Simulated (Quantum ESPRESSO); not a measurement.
# MgSe: electron bands under strain

MgSe (space group Fm3̄m, No. 225); a = 5.451 Å. Calculated in Quantum ESPRESSO with the PBEsol functional (a plane-wave cutoff of 544 eV and 10 × 10 × 10 k-points). Changes of the cell edges count from the unstrained cell. Each panel has its zero at its own valence-band top.

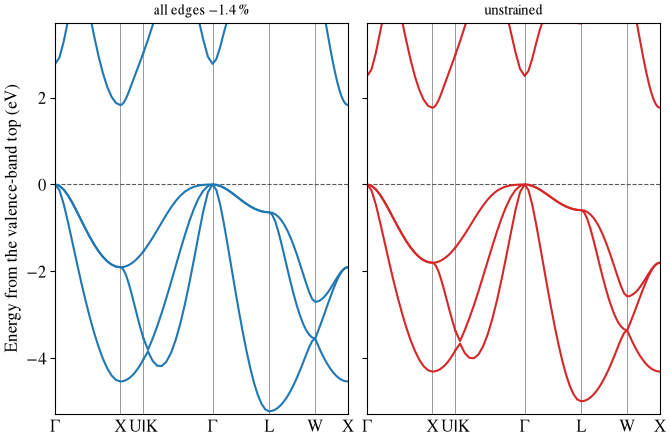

| cell | gap on the path (eV) | smallest vertical gap (eV) | valence top | conduction bottom |
| --- | --- | --- | --- | --- |
| all edges −1.4 % | 1.83 | 2.78 | Γ | X |
| unstrained | 1.77 | 2.50 | Γ | X |

The gap on this path is largest at all edges −1.4 %, 1.83 eV, and smallest in the unstrained cell, 1.77 eV. PBEsol as a rule gives too small a gap, so the measured one is probably larger. The run leaves out spin–orbit coupling, which splits some of these bands by up to a few tenths of an eV.

Measured cost of this study's runs, whether or not they are used above (Quantum ESPRESSO's pw.x, PBEsol, MgSe, 2 atoms, cutoff 544.2 eV), all on 4 MPI ranks of Arm Neoverse V2, shared host:

| run | k-mesh | runs | wall time |
| --- | --- | --- | --- |
| SCF | 10×10×10 | 2 | 4 to 4.2 s each |
| bands at fixed density | – | 2 | 8.6 to 9.3 s each |

Each time is that of one step. Some steps read the files of earlier runs, which need not all be listed here.

[This study's Quantum ESPRESSO runs used version 7.5.]
